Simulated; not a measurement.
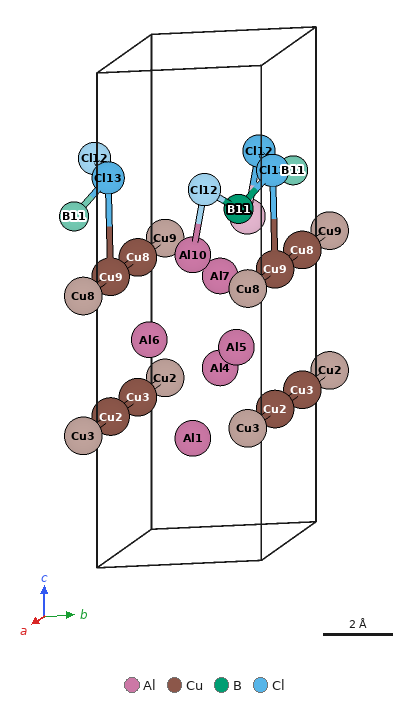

Fig. 1: The starting structure (ball-and-stick view of the cell of the calculation, with the vacuum cut short, seen slightly off an axis; neighbours outside the cell are drawn fainter; atoms are numbered from 1 in the order of the input). An atom can appear more than once, as a periodic image.

## Geometry relaxation, with input and output: Al6Cu4BCl2 (part 1 of 3)

System: Al6Cu4BCl2 (slab, 13 atoms in the cell).
Method: DFT PBEsol, scalar-relativistic, plane waves, PAW, no spin polarisation.

The structure derives from an entry of the Crystallography Open Database. The input holds or restrains some coordinates. Forces given for the steps count only the free coordinates. It belongs to a series of runs on one base structure; here: BCl2 put at a hollow Cu-Cu-Al site. Figures and captions count atoms from 1; the log counts them from 0 in places.

**Input**
```yaml
crystal:
  lattice:
    - [4.8278486177, 0.0, 0.0]
    - [-2.4139243088, 4.237762627, 0.0]
    - [0.0, 0.0, 25.6448846079]
  atoms:
    - { symbol: Al, position: [0.75, 0.5, 0.3314501168] }
    - { symbol: Cu, position: [0.75, 0.0, 0.3614194851] }
    - { symbol: Cu, position: [0.25, 0.0, 0.3614194851] }
    - { symbol: Al, position: [0.25, 0.5, 0.3913888533] }
    - { symbol: Al, position: [0.9087607695, 0.817521539, 0.4427634338] }
    - { symbol: Al, position: [0.5912392305, 0.182478461, 0.4427634338] }
    - { symbol: Al, position: [0.25, 0.5, 0.499319392] }
    - { symbol: Cu, position: [0.25, 0.0, 0.525472292] }
    - { symbol: Cu, position: [0.75, 0.0, 0.525472292] }
    - { symbol: Al, position: [0.75, 0.5, 0.5467871385] }
    - { symbol: B, position: [0.9166666667, 0.8333333333, 0.6052783356] }
    - { symbol: Cl, position: [1.1392456453, 0.6998780102, 0.6392032299] }
    - { symbol: Cl, position: [0.6940876881, 0.9667886564, 0.6392032299] }
basis:
  ecutwfc: 420
kpoints:
  mp_grid: { grid: [7, 7, 1] }
hamiltonian:
  xc: pbesol
scf:
  occupations: { method: gaussian, width: 0.1 }
output:
  forces: true
  eigenvalues: true
  write_density: true
  write_potential: true
  elf: true
  volumetric_format: npy
relax:
  adjacent_minimum: "off"
  f_tol: 0.03
  max_steps: 70
  constraints: [{ sites: [0, 1, 2, 3] }]
efield:
  axis: 3
  dipole_correction: true
  ramp_width: 0.04
```

Command:
```bash
dft run input.yaml --threads 4 --pin off --max-ram 10240MiB --backend cpu --events-out ev --progress --plain --runs-dir out
```

**Log**
```
Engine: dft, x86_64-unknown-linux-gnu
Pseudopotentials: kind: paw
Pseudopotential: Al, paw, valence charge 3, recommended cutoff 420 eV (normal), Al.paw
Pseudopotential: Cu, paw, valence charge 19, recommended cutoff 420 eV (normal), Cu.paw
Pseudopotential: B, paw, valence charge 3, recommended cutoff 420 eV (normal), B.paw
Pseudopotential: Cl, paw, valence charge 7, recommended cutoff 420 eV (normal), Cl.paw
Functional definition: PBEsol
  exchange = pbesol_x
  correlation = pbesol_c
Crystal: 13 atoms, lattice volume = 524.676 Å³
Basis set: ecut = 420 eV, 10207 PW (Γ), exchange–correlation on 72×72×360 points (8 copies of the dense FFT grid, shifted against one another)
Bands: 69, of which v1, the nominal top of the filled ones, is band 56 counted from 1 (55 counted from 0)
Symmetry: 1 space group operations
Space group: P1 (ITA 1), of the structure as read, at distance tolerance 8.1e-5 Å
k-points: 25 of 49 (time reversal used)
Non-local potential: Al, projectors of the file, l = 0: 2, l = 1: 2, l = 2: 1
Non-local potential: Cu, projectors of the file, l = 0: 3, l = 1: 2, l = 2: 3, l = 3: 1
Non-local potential: B, projectors of the file, l = 0: 2, l = 1: 2, l = 2: 1
Non-local potential: Cl, projectors of the file, l = 0: 2, l = 1: 2, l = 2: 2
PAW form: soft (Blöchl's): semilocal exchange-correlation on the pseudo side does not see the compensation charge
PAW frozen core: Al, regenerated for the run's functional, and the local potential with it (the file was generated under x = pbe(κ = 0.804, μ = 0.2195149727645171), c = pbe(β = 0.06672455060314922))
PAW frozen core: Cu, regenerated for the run's functional, and the local potential with it (the file was generated under x = pbe(κ = 0.804, μ = 0.2195149727645171), c = pbe(β = 0.06672455060314922))
PAW frozen core: B, regenerated for the run's functional, and the local potential with it (the file was generated under x = pbe(κ = 0.804, μ = 0.2195149727645171), c = pbe(β = 0.06672455060314922))
PAW frozen core: Cl, regenerated for the run's functional, and the local potential with it (the file was generated under x = pbe(κ = 0.804, μ = 0.2195149727645171), c = pbe(β = 0.06672455060314922))
PAW one-centre angular grid: Al, 110 points (default); XC on 64 Gauss nodes
PAW one-centre angular grid: Cu, 590 points (default); XC on 64 Gauss nodes
PAW one-centre angular grid: B, 110 points (default); XC on 64 Gauss nodes
PAW one-centre angular grid: Cl, 110 points (default); XC on 64 Gauss nodes
Initial density: superposition of atomic densities (neutral atoms: chi_scale 0, normalization atom), corrected by the library's trained network
Initial wavefunctions: pseudopotential atomic-orbital guess
Functional: x = pbesol(κ = 0.804, μ = 0.12345679012345678), c = pbesol(β = 0.046)
SCF iter   1: F=—  HF=-31775.705050 eV  |F-HF|=—  |Δ(HF+E_count)|=         —  Δρ=4.85e-3  dr2=2.03e-1  ethr=1.77e-3  p=-0.021 e·Å  D=-7.13e-3 V/Å  ΔV_dip=0.18 eV  dr2_dipole=3.29e-2  V_vac-E_F(+/−)=4.15/3.97 eV  ⟨swp⟩=9.0  Hψ=8739  notcnv=0  defer=21
efield: sawtooth ramp at fractional position 0.9653 (placed from the atoms, in the widest stretch of the axis that holds none; the zero of the levels goes with the place), width 0.0400; the density the first Hamiltonian is built on has a dipole p = -0.021 e·Å; the dipole correction subtracts the counter field D = -7.13e-3 V/Å, which shifts the + side's vacuum level by +0.18 eV against the − side's; the planar-averaged density in the ramp window peaks in size at 9.0e-6 e/Å³
preconditioner: auto → LDOS  [metal: Δε(μ)=0.014 eV  Ē_g=7.812 eV  σ=0.100 eV  W_gap=0.08  n_scr=94 (ndim 8)  ℏωp=14.4 eV  f_vac=0.580  D(μ)=7.00/eV (n_scr^D=30)  β→1.0]
SCF iter   2: F=—  HF=-31775.761720 eV  |F-HF|=—  |Δ(HF+E_count)|=   5.67e-2  Δρ=1.09e-2  dr2=3.67e-1  ethr=1.83e-4  p=-0.051 e·Å  D=-1.76e-2 V/Å  ΔV_dip=0.45 eV  dr2_dipole=2.56e-3  V_vac-E_F(+/−)=4.55/4.10 eV  ⟨swp⟩=2.0  Hψ=3583  notcnv=0  defer=142
SCF iter   3: F=—  HF=-31775.688705 eV  |F-HF|=—  |Δ(HF+E_count)|=   7.30e-2  Δρ=3.20e-3  dr2=4.06e-2  ethr=1.83e-4  p=-0.046 e·Å  D=-1.58e-2 V/Å  ΔV_dip=0.40 eV  dr2_dipole=3.80e-3  V_vac-E_F(+/−)=4.48/4.08 eV  ⟨swp⟩=2.0  Hψ=2506  notcnv=0  defer=142
SCF iter   4: F=—  HF=-31775.682064 eV  |F-HF|=—  |Δ(HF+E_count)|=   6.64e-3  Δρ=8.46e-4  dr2=5.30e-3  ethr=3.66e-5  p=-0.040 e·Å  D=-1.37e-2 V/Å  ΔV_dip=0.35 eV  dr2_dipole=1.00e-3  V_vac-E_F(+/−)=4.45/4.10 eV  ⟨swp⟩=2.6  Hψ=3054  notcnv=0  defer=142
SCF iter   5: F=—  HF=-31775.681617 eV  |F-HF|=—  |Δ(HF+E_count)|=   4.47e-4  Δρ=5.18e-4  dr2=1.21e-3  ethr=4.78e-6  p=-0.040 e·Å  D=-1.37e-2 V/Å  ΔV_dip=0.35 eV  dr2_dipole=1.53e-4  V_vac-E_F(+/−)=4.46/4.11 eV  ⟨swp⟩=2.2  Hψ=2694  notcnv=0  defer=142
SCF iter   6: F=—  HF=-31775.681510 eV  |F-HF|=—  |Δ(HF+E_count)|=   1.07e-4  Δρ=1.55e-4  dr2=2.05e-4  ethr=1.09e-6  p=-0.038 e·Å  D=-1.33e-2 V/Å  ΔV_dip=0.34 eV  dr2_dipole=3.87e-5  V_vac-E_F(+/−)=4.46/4.12 eV  ⟨swp⟩=2.1  Hψ=2272  notcnv=0  defer=142
SCF iter   7: F=—  HF=-31775.681517 eV  |F-HF|=—  |Δ(HF+E_count)|=   7.41e-6  Δρ=8.13e-5  dr2=4.86e-5  ethr=1.85e-7  p=-0.037 e·Å  D=-1.28e-2 V/Å  ΔV_dip=0.33 eV  dr2_dipole=4.76e-6  V_vac-E_F(+/−)=4.45/4.13 eV  ⟨swp⟩=1.8  Hψ=2047  notcnv=0  defer=142
SCF iter   8: F=-31775.681514 eV  HF=-31775.681518 eV  |F-HF|=3.54e-6  |Δ(HF+E_count)|=   4.77e-7  Δρ=3.58e-5  dr2=7.27e-6  ethr=2.03e-8  p=-0.037 e·Å  D=-1.27e-2 V/Å  ΔV_dip=0.33 eV  dr2_dipole=4.16e-7  V_vac-E_F(+/−)=4.45/4.13 eV  ⟨swp⟩=27.2  Hψ=19895  notcnv=0
SCF 1 converged in 8 iterations: F = -31775.681514 eV  dr2 = 7.27e-6
  greatest PAW one-centre occupation: 1.000 electrons in one spin orbital (limit 2), on the Cu atom at site 8 (counted from 0), in its partial waves of l = 0
relax step   1: F+E_penalty+E_count = -31775.68151429 eV  Δ(F+E_penalty+E_count) = +0.000e0 eV  max|allowed force component| = 2.928e0 eV/Å  Δτ_max = 0.0000 Å  (8 SCF iters, dr2 threshold 2.25e-5 eV, accepted)
Initial density: handed on by an earlier stage of this run
Initial wavefunctions: those handed on with the density
iter 1 solved again at ethr=1.06e-4 eV; its pass at ethr=3.10e-3 eV (dr2=1.18e-1 eV) is discarded
SCF iter   1: F=—  HF=-31776.415231 eV  |F-HF|=—  |Δ(HF+E_count)|=         —  Δρ=4.43e-3  dr2=1.17e-1  ethr=1.06e-4  p=-0.037 e·Å  D=-1.27e-2 V/Å  ΔV_dip=0.33 eV  dr2_dipole=1.02e-2  V_vac-E_F(+/−)=4.48/4.15 eV  ⟨swp⟩=2.0  Hψ=6853  notcnv=0  defer=147
efield: sawtooth ramp at fractional position 0.9653 (handed on by an earlier solve), width 0.0400; the density the first Hamiltonian is built on has a dipole p = -0.037 e·Å; the dipole correction subtracts the counter field D = -1.27e-2 V/Å, which shifts the + side's vacuum level by +0.33 eV against the − side's; the planar-averaged density in the ramp window peaks in size at 9.4e-6 e/Å³
preconditioner: auto → LDOS  [metal: Δε(μ)=0.004 eV  Ē_g=7.828 eV  σ=0.100 eV  W_gap=0.02  n_scr=94 (ndim 8)  ℏωp=14.4 eV  f_vac=0.578  D(μ)=6.80/eV (n_scr^D=30)  β→1.0]
SCF iter   2: F=—  HF=-31776.390693 eV  |F-HF|=—  |Δ(HF+E_count)|=   2.45e-2  Δρ=2.21e-3  dr2=2.22e-2  ethr=1.05e-4  p=-0.056 e·Å  D=-1.94e-2 V/Å  ΔV_dip=0.50 eV  dr2_dipole=6.25e-4  V_vac-E_F(+/−)=4.65/4.15 eV  ⟨swp⟩=2.0  Hψ=2703  notcnv=0  defer=147
SCF iter   3: F=—  HF=-31776.392988 eV  |F-HF|=—  |Δ(HF+E_count)|=   2.29e-3  Δρ=3.44e-3  dr2=4.16e-2  ethr=2.00e-5  p=-0.057 e·Å  D=-1.98e-2 V/Å  ΔV_dip=0.51 eV  dr2_dipole=1.30e-4  V_vac-E_F(+/−)=4.65/4.14 eV  ⟨swp⟩=2.0  Hψ=3370  notcnv=0  defer=149
SCF iter   4: F=—  HF=-31776.386327 eV  |F-HF|=—  |Δ(HF+E_count)|=   6.66e-3  Δρ=1.19e-3  dr2=5.16e-3  ethr=2.00e-5  p=-0.059 e·Å  D=-2.04e-2 V/Å  ΔV_dip=0.52 eV  dr2_dipole=3.67e-6  V_vac-E_F(+/−)=4.67/4.14 eV  ⟨swp⟩=2.0  Hψ=3233  notcnv=0  defer=149
SCF iter   5: F=—  HF=-31776.385322 eV  |F-HF|=—  |Δ(HF+E_count)|=   1.00e-3  Δρ=1.86e-4  dr2=2.69e-4  ethr=4.65e-6  p=-0.060 e·Å  D=-2.08e-2 V/Å  ΔV_dip=0.53 eV  dr2_dipole=1.60e-5  V_vac-E_F(+/−)=4.68/4.14 eV  ⟨swp⟩=2.0  Hψ=2629  notcnv=0  defer=149
SCF iter   6: F=—  HF=-31776.385328 eV  |F-HF|=—  |Δ(HF+E_count)|=   5.71e-6  Δρ=2.28e-4  dr2=2.20e-4  ethr=2.42e-7  p=-0.060 e·Å  D=-2.08e-2 V/Å  ΔV_dip=0.53 eV  dr2_dipole=9.97e-6  V_vac-E_F(+/−)=4.68/4.14 eV  ⟨swp⟩=3.0  Hψ=3314  notcnv=0  defer=149
SCF iter   7: F=-31776.385250 eV  HF=-31776.385301 eV  |F-HF|=5.07e-5  |Δ(HF+E_count)|=   2.66e-5  Δρ=5.24e-5  dr2=4.46e-5  ethr=9.01e-8  p=-0.061 e·Å  D=-2.09e-2 V/Å  ΔV_dip=0.54 eV  dr2_dipole=1.00e-5  V_vac-E_F(+/−)=4.68/4.14 eV  ⟨swp⟩=24.4  Hψ=20144  notcnv=0
SCF 2 converged in 7 iterations: F = -31776.385250 eV  dr2 = 4.46e-5
  Residual-converged pass: ⟨swp⟩=1.1  Hψ=1827  notcnv=0  max |occ|·‖R‖ = 6.9e-9 eV (tolerance 1.0e-8 eV)  dr2=4.46e-5  dr2_onsite=2.62e-6  max |Δocc| = 2.4e-11
relax step   2: F+E_penalty+E_count = -31776.38525040 eV  Δ(F+E_penalty+E_count) = -7.037e-1 eV  max|allowed force component| = 1.387e0 eV/Å  Δτ_max = 0.1943 Å  (7 SCF iters, dr2 threshold 1.00e-4 eV, accepted)
[... from here on the SCF iterations and repeated set-up lines of each step are left out, up to the last step ...]
SCF 3 converged in 6 iterations: F = -31776.622993 eV  dr2 = 5.16e-5
relax step   3: F+E_penalty+E_count = -31776.62299250 eV  Δ(F+E_penalty+E_count) = -2.377e-1 eV  max|allowed force component| = 4.009e-1 eV/Å  Δτ_max = 0.1928 Å  (6 SCF iters, dr2 threshold 1.00e-4 eV, accepted)
SCF 4 converged in 7 iterations: F = -31776.691751 eV  dr2 = 1.21e-5
relax step   4: F+E_penalty+E_count = -31776.69175112 eV  Δ(F+E_penalty+E_count) = -6.876e-2 eV  max|allowed force component| = 2.426e-1 eV/Å  Δτ_max = 0.2000 Å  (7 SCF iters, dr2 threshold 1.34e-5 eV, accepted)
SCF 5 converged in 8 iterations: F = -31776.737805 eV  dr2 = 4.14e-6
relax step   5: F+E_penalty+E_count = -31776.73780511 eV  Δ(F+E_penalty+E_count) = -4.605e-2 eV  max|allowed force component| = 1.497e-1 eV/Å  Δτ_max = 0.1908 Å  (8 SCF iters, dr2 threshold 4.92e-6 eV, accepted)
SCF 6 converged in 9 iterations: F = -31776.753736 eV  dr2 = 1.61e-7
relax step   6: F+E_penalty+E_count = -31776.75373610 eV  Δ(F+E_penalty+E_count) = -1.593e-2 eV  max|allowed force component| = 1.519e-1 eV/Å  Δτ_max = 0.2000 Å  (9 SCF iters, dr2 threshold 8.21e-6 eV, accepted)
SCF 7 converged in 8 iterations: F = -31776.776302 eV  dr2 = 7.60e-7
relax step   7: F+E_penalty+E_count = -31776.77630196 eV  Δ(F+E_penalty+E_count) = -2.257e-2 eV  max|allowed force component| = 1.613e-1 eV/Å  Δτ_max = 0.1910 Å  (8 SCF iters, dr2 threshold 8.79e-6 eV, accepted)
SCF 8 converged in 7 iterations: F = -31776.807792 eV  dr2 = 2.25e-6
relax step   8: F+E_penalty+E_count = -31776.80779153 eV  Δ(F+E_penalty+E_count) = -3.149e-2 eV  max|allowed force component| = 1.480e-1 eV/Å  Δτ_max = 0.1950 Å  (7 SCF iters, dr2 threshold 2.60e-5 eV, accepted)
SCF 9 converged in 7 iterations: F = -31776.841147 eV  dr2 = 1.66e-6
relax step   9: F+E_penalty+E_count = -31776.84114697 eV  Δ(F+E_penalty+E_count) = -3.336e-2 eV  max|allowed force component| = 1.753e-1 eV/Å  Δτ_max = 0.1972 Å  (7 SCF iters, dr2 threshold 1.84e-5 eV, accepted)
SCF 10 converged in 6 iterations: F = -31776.887226 eV  dr2 = 1.04e-5
relax step  10: F+E_penalty+E_count = -31776.88722551 eV  Δ(F+E_penalty+E_count) = -4.608e-2 eV  max|allowed force component| = 1.774e-1 eV/Å  Δτ_max = 0.1963 Å  (6 SCF iters, dr2 threshold 2.59e-5 eV, accepted)
SCF 11 converged in 6 iterations: F = -31776.939047 eV  dr2 = 1.61e-5
relax step  11: F+E_penalty+E_count = -31776.93904716 eV  Δ(F+E_penalty+E_count) = -5.182e-2 eV  max|allowed force component| = 1.830e-1 eV/Å  Δτ_max = 0.1947 Å  (6 SCF iters, dr2 threshold 3.15e-5 eV, accepted)
SCF 12 converged in 6 iterations: F = -31776.987834 eV  dr2 = 1.13e-5
relax step  12: F+E_penalty+E_count = -31776.98783449 eV  Δ(F+E_penalty+E_count) = -4.879e-2 eV  max|allowed force component| = 1.881e-1 eV/Å  Δτ_max = 0.1947 Å  (6 SCF iters, dr2 threshold 3.35e-5 eV, accepted)
SCF 13 converged in 6 iterations: F = -31777.026010 eV  dr2 = 2.00e-5
relax step  13: F+E_penalty+E_count = -31777.02600970 eV  Δ(F+E_penalty+E_count) = -3.818e-2 eV  max|allowed force component| = 1.264e-1 eV/Å  Δτ_max = 0.1929 Å  (6 SCF iters, dr2 threshold 3.54e-5 eV, accepted)
SCF 14 converged in 7 iterations: F = -31777.060331 eV  dr2 = 4.78e-6
relax step  14: F+E_penalty+E_count = -31777.06033129 eV  Δ(F+E_penalty+E_count) = -3.432e-2 eV  max|allowed force component| = 1.404e-1 eV/Å  Δτ_max = 0.1944 Å  (7 SCF iters, dr2 threshold 7.20e-6 eV, accepted)
SCF 15 converged in 9 iterations: F = -31777.070522 eV  dr2 = 2.09e-7
relax step  15: F+E_penalty+E_count = -31777.07052194 eV  Δ(F+E_penalty+E_count) = -1.019e-2 eV  max|allowed force component| = 2.443e-1 eV/Å  Δτ_max = 0.1916 Å  (9 SCF iters, dr2 threshold 8.89e-6 eV, accepted)
SCF 16 converged in 7 iterations: F = -31777.083448 eV  dr2 = 2.08e-5
relax step  16: F+E_penalty+E_count = -31777.08344799 eV  Δ(F+E_penalty+E_count) = -1.293e-2 eV  max|allowed force component| = 1.708e-1 eV/Å  Δτ_max = 0.1031 Å  (7 SCF iters, dr2 threshold 5.97e-5 eV, accepted)
SCF 17 converged in 5 iterations: F = -31777.085874 eV  dr2 = 1.20e-5
relax step  17: F+E_penalty+E_count = -31777.08587384 eV  Δ(F+E_penalty+E_count) = -2.426e-3 eV  max|allowed force component| = 3.375e-2 eV/Å  Δτ_max = 0.0268 Å  (5 SCF iters, dr2 threshold 1.43e-5 eV, accepted)
SCF iter   1: F=—  HF=-31777.087146 eV  |F-HF|=—  |Δ(HF+E_count)|=         —  Δρ=8.02e-4  dr2=2.55e-3  ethr=4.36e-5  p=-0.063 e·Å  D=-2.17e-2 V/Å  ΔV_dip=0.56 eV  dr2_dipole=1.66e-4  V_vac-E_F(+/−)=4.78/4.22 eV  ⟨swp⟩=2.2  Hψ=3377  notcnv=0  defer=154
efield: sawtooth ramp at fractional position 0.9653 (handed on by an earlier solve), width 0.0400; the density the first Hamiltonian is built on has a dipole p = -0.063 e·Å; the dipole correction subtracts the counter field D = -2.17e-2 V/Å, which shifts the + side's vacuum level by +0.56 eV against the − side's; the planar-averaged density in the ramp window peaks in size at 4.0e-6 e/Å³
preconditioner: auto → LDOS  [metal: Δε(μ)=0.007 eV  Ē_g=7.777 eV  σ=0.100 eV  W_gap=0.04  n_scr=94 (ndim 8)  ℏωp=14.4 eV  f_vac=0.573  D(μ)=6.17/eV (n_scr^D=10)  β→1.0]
SCF iter   2: F=—  HF=-31777.086653 eV  |F-HF|=—  |Δ(HF+E_count)|=   4.93e-4  Δρ=3.32e-4  dr2=7.02e-4  ethr=2.30e-6  p=-0.063 e·Å  D=-2.17e-2 V/Å  ΔV_dip=0.56 eV  dr2_dipole=8.53e-6  V_vac-E_F(+/−)=4.78/4.23 eV  ⟨swp⟩=2.4  Hψ=3233  notcnv=0  defer=154
SCF iter   3: F=—  HF=-31777.086533 eV  |F-HF|=—  |Δ(HF+E_count)|=   1.20e-4  Δρ=3.20e-4  dr2=3.76e-4  ethr=6.32e-7  p=-0.062 e·Å  D=-2.15e-2 V/Å  ΔV_dip=0.55 eV  dr2_dipole=1.01e-5  V_vac-E_F(+/−)=4.78/4.23 eV  ⟨swp⟩=2.0  Hψ=2799  notcnv=0  defer=154
SCF iter   4: F=—  HF=-31777.086475 eV  |F-HF|=—  |Δ(HF+E_count)|=   5.80e-5  Δρ=8.22e-5  dr2=3.54e-5  ethr=3.39e-7  p=-0.062 e·Å  D=-2.15e-2 V/Å  ΔV_dip=0.55 eV  dr2_dipole=2.53e-6  V_vac-E_F(+/−)=4.78/4.23 eV  ⟨swp⟩=2.0  Hψ=2749  notcnv=0  defer=154
SCF iter   5: F=—  HF=-31777.086386 eV  |F-HF|=—  |Δ(HF+E_count)|=   8.86e-5  Δρ=1.44e-5  dr2=5.15e-6  ethr=3.19e-8  p=-0.062 e·Å  D=-2.15e-2 V/Å  ΔV_dip=0.55 eV  dr2_dipole=1.46e-6  V_vac-E_F(+/−)=4.78/4.23 eV  ⟨swp⟩=3.2  Hψ=2805  notcnv=0  defer=154
SCF iter   6: F=—  HF=-31777.086387 eV  |F-HF|=—  |Δ(HF+E_count)|=   7.16e-7  Δρ=1.17e-5  dr2=1.46e-6  ethr=4.64e-9  p=-0.062 e·Å  D=-2.15e-2 V/Å  ΔV_dip=0.55 eV  dr2_dipole=3.49e-7  V_vac-E_F(+/−)=4.78/4.23 eV  ⟨swp⟩=2.4  Hψ=2418  notcnv=0  defer=154
SCF iter   7: F=—  HF=-31777.086387 eV  |F-HF|=—  |Δ(HF+E_count)|=   1.39e-7  Δρ=4.67e-6  dr2=2.34e-7  ethr=1.31e-9  p=-0.062 e·Å  D=-2.15e-2 V/Å  ΔV_dip=0.55 eV  dr2_dipole=5.97e-8  V_vac-E_F(+/−)=4.78/4.23 eV  ⟨swp⟩=2.2  Hψ=2164  notcnv=0  defer=154
SCF iter   8: F=-31777.086387 eV  HF=-31777.086387 eV  |F-HF|=2.89e-8  |Δ(HF+E_count)|=   5.27e-8  Δρ=1.17e-6  dr2=1.50e-8  ethr=9.01e-11  p=-0.062 e·Å  D=-2.15e-2 V/Å  ΔV_dip=0.55 eV  dr2_dipole=3.63e-9  V_vac-E_F(+/−)=4.78/4.23 eV  ⟨swp⟩=19.0  Hψ=14334  notcnv=0
SCF 18 converged in 8 iterations: F = -31777.086387 eV  dr2 = 1.50e-8
relax step  18: F+E_penalty+E_count = -31777.08638689 eV  Δ(F+E_penalty+E_count) = -5.131e-4 eV  max|allowed force component| = 1.602e-2 eV/Å  Δτ_max = 0.0282 Å  (8 SCF iters, accepted)
```

The PBEsol relaxation behind this (13 atoms in its input) needed 5 min (wall time) on 4 threads of Intel Xeon 6975P-C (Granite Rapids), with a peak memory of 1.5 GiB. The host was shared, so the time is rough. The program was a development build.
